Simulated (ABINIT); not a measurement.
# K₂Se: how lattice vibrations change the gap

K₂Se, cubic, space group Fm3̄m (No. 225), with a = 7.453 Å. The shift comes from the electron–phonon self-energy, computed by ABINIT with LDA and summed on 16 × 16 × 16 phonon wavevectors, taken at the Kohn–Sham energies.

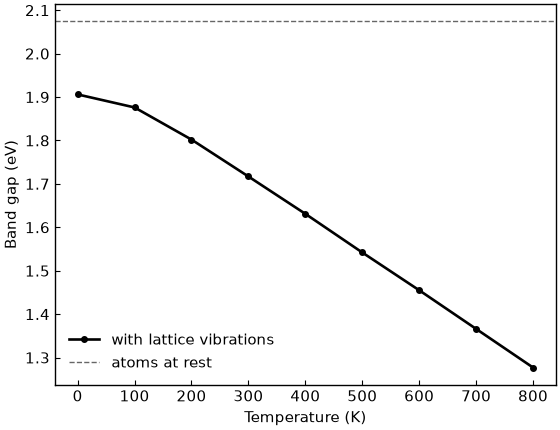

Even at 0 K the zero-point motion lowers the gap by 168 meV. At 300 K the shift is −357 meV. Above about 500 K the curve is nearly straight, with a slope of −0.88 meV/K. At the band edges the quasiparticle weight is as low as 0.37, so this simple sum is rough here. Thermal expansion is left out, and the gap of the resting crystal, 2.07 eV, is that of LDA, which is too small as a rule.

Wall times in the study that this comes from, which may hold more runs than are used here (ABINIT, LDA, K2Se, 3 atoms, cutoff 43 Ha, q-mesh 4×4×4), all on 8 MPI ranks of Intel Xeon 6975P-C (Granite Rapids), shared host:

| run | k-mesh | dense mesh | wall time |
| --- | --- | --- | --- |
| phonons and first-order potentials by linear response | 4×4×4 | – | 38 min |
| electron-phonon self-energy | 16×16×16 | 16×16×16 | 3.8 min |

Each time is that of one step. Some steps read the files of earlier runs, which need not all be listed here.
